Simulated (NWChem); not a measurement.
# HF/6-31G(d) (spherical functions) run of C2H7N (dimethylamine)

Aim: the response to a field of C2H7N (dimethylamine). 

The calculation is run with NWChem 7.3.0.

2 further runs of the same task are left out: 2 set aside as unsound or not needed.

**Experimental background.**

NIST CCCBDB quotes, for the gas: mean polarisability 36.76 bohr³.

The results are compared with them further down.

**1. The structure to begin with**

The species is C2H7N (10 atoms), meant as a singlet with charge 0. As SMILES, `CNC`. Geometry: relaxed at PBE0-D4/def2-TZVP.

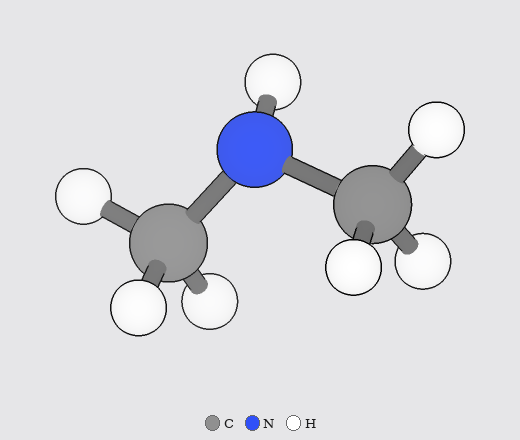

Viewed from a chosen angle; carbon grey, nitrogen blue, hydrogen white.

**2. The polarisability at HF/6-31G(d) (spherical functions)**

mol.nw

```
start mol
title "C2H7N hf"
memory 2200 mb

geometry units angstrom noautosym nocenter noautoz
   C       -0.856700       0.407300      -0.748800
   N       -0.459900      -0.174400       0.512500
   C        0.945800      -0.503900       0.558500
   H       -1.910600       0.690500      -0.714000
   H       -0.740700      -0.334800      -1.544500
   H       -0.268400       1.295100      -1.038900
   H       -0.689100       0.456900       1.268600
   H        1.158300      -1.294800      -0.167100
   H        1.207400      -0.885700       1.547500
   H        1.613700       0.343700       0.326200
end

basis spherical bse
   C library 6-31G*
   N library 6-31G*
   H library 6-31G*
end

scf
   nopen 0
   rhf
   thresh 0.0001
   maxiter 80
   print low
end

property
   response 1 0
end

task scf property
```

Launch:

```sh
nwchem mol.nw > mol.out
```

Standard output:

```text
[...]
  functions       =    56
[...]
  wavefunction    = RHF
[...]
         Total SCF energy =   -134.237580997824
      One-electron energy =   -347.949893070338
      Two-electron energy =    129.192246773590
 Nuclear repulsion energy =     84.520065298924
        Time for solution =      3.2s
[...]
 Anisotropic =       5.0878519
[...]
```

Run time: 8.7 s. Hardware: 1 thread of AMD EPYC 7R43 (Zen 3), shared host; peak memory 0.096 GiB.

**3. What came out**

At HF/6-31G* (spherical functions):

| quantity | value |
| --- | --- |
| total energy | -134.23758 Eh |
| mean static polarisability | 28.6 bohr³ |

**Reading.** The measured mean polarisability is 36.8 bohr³ (NIST CCCBDB); the computed value is 8.2 bohr³ (22 %) too low.
